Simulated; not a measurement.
# Density of states of Sn by r²SCAN, RPBE and LDA

Sn, tetragonal, space group I4₁/amd (No. 141), with a = 5.839 Å and c = 3.188 Å. The same cell was run with r²SCAN, RPBE and LDA. Each set counts from its own Fermi level. Curves are smoothed (Gaussian, σ = 0.1 eV).

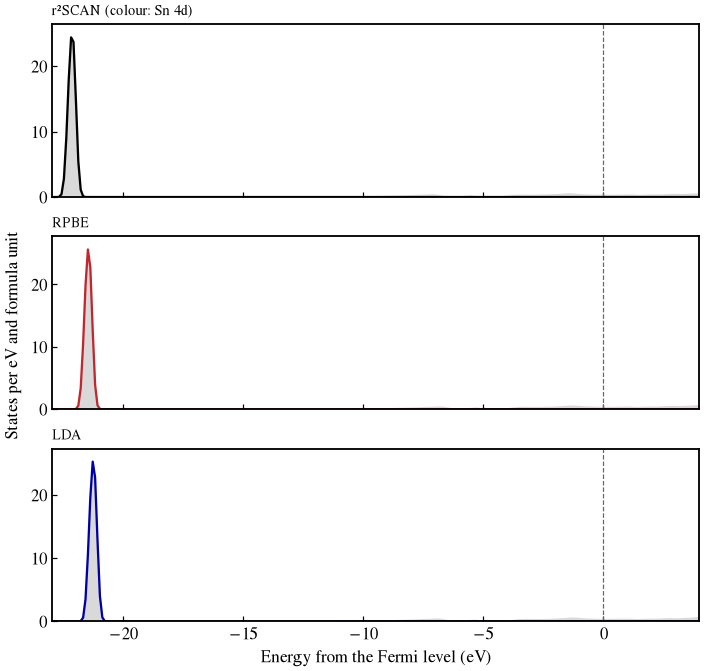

Means are taken over the group of filled bands that holds most of a shell.

| level | states at the Fermi level (per eV and formula unit) | mean energy of filled Sn 4d (eV) | mean energy of filled Sn 5s (eV) | mean energy of filled Sn 5p (eV) |
| --- | --- | --- | --- | --- |
| r²SCAN | 0.43 | −22.15 | −6.81 | −3.53 |
| RPBE | 0.47 | −21.47 | −6.49 | −3.35 |
| LDA | 0.47 | −21.27 | −6.57 | −3.30 |

Counted from the Fermi level, the filled Sn 4d states lie at −21.27 eV on average with LDA and at −22.15 eV with r²SCAN.

Spin–orbit coupling is left out; with Sn it would split and shift some states.

Unless a measurement is named, the values are calculated.

Measured cost of the runs behind these results (SCF, bands and DOS, Sn, 2 atoms, k-mesh 14×14×14, dense mesh 24×24×24), all on 2 threads of AMD EPYC 9R45 (Zen 5), shared host:

| level | cutoff | wall time |
| --- | --- | --- |
| r2SCAN | 500 eV | 19 s |
| RPBE | 420 eV | 9.3 s |
| LDA | 420 eV | 9.7 s |
